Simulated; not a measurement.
# How the atoms of CH₄ vibrate

CH₄, cubic, space group I4̄3m (No. 217); a = 4.251 Å. Drawn are two of the zone-centre modes. The arrows give direction and relative size of each atom's displacement. Modes computed with LDA by density-functional perturbation theory on 4 × 4 × 4 wavevectors.

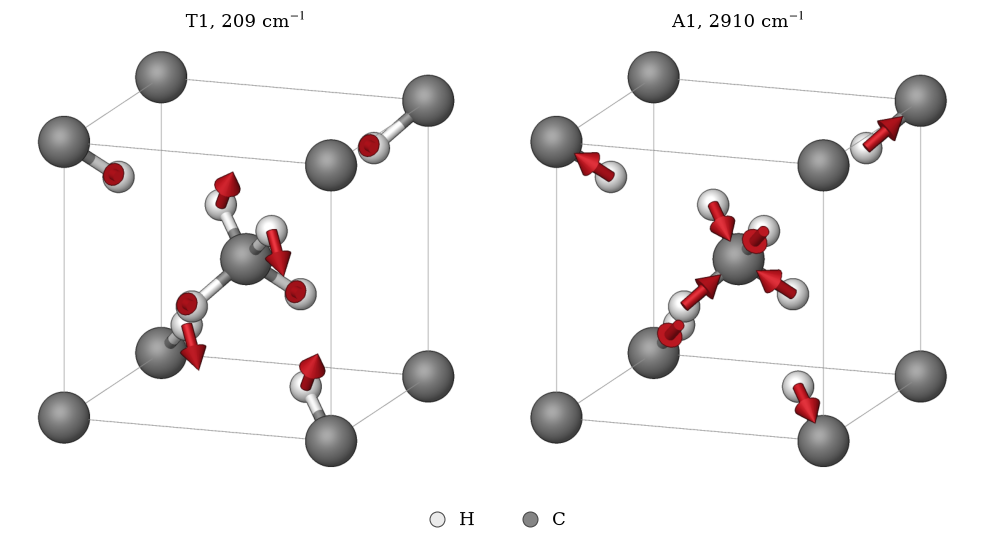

- The T1 mode at 209 cm⁻¹ is threefold, so the motion can also point elsewhere; in it only H atoms move. It absorbs no infrared light.
- The A1 mode at 2910 cm⁻¹: the C atom stays at rest and the H atoms move. It absorbs no infrared light.

Away from the zone centre this structure has imaginary frequencies with LDA, so it isn't stable at this level.

Whether CH₄ takes this structure at room conditions isn't tested here.

Cost of the run (DFPT phonons, LDA, H4C, 5 atoms, k-mesh 8×8×8, cutoff 1006.8 eV, q-mesh 4×4×4): 2.8 min of wall time on 4 threads of Arm Neoverse V2, shared host.
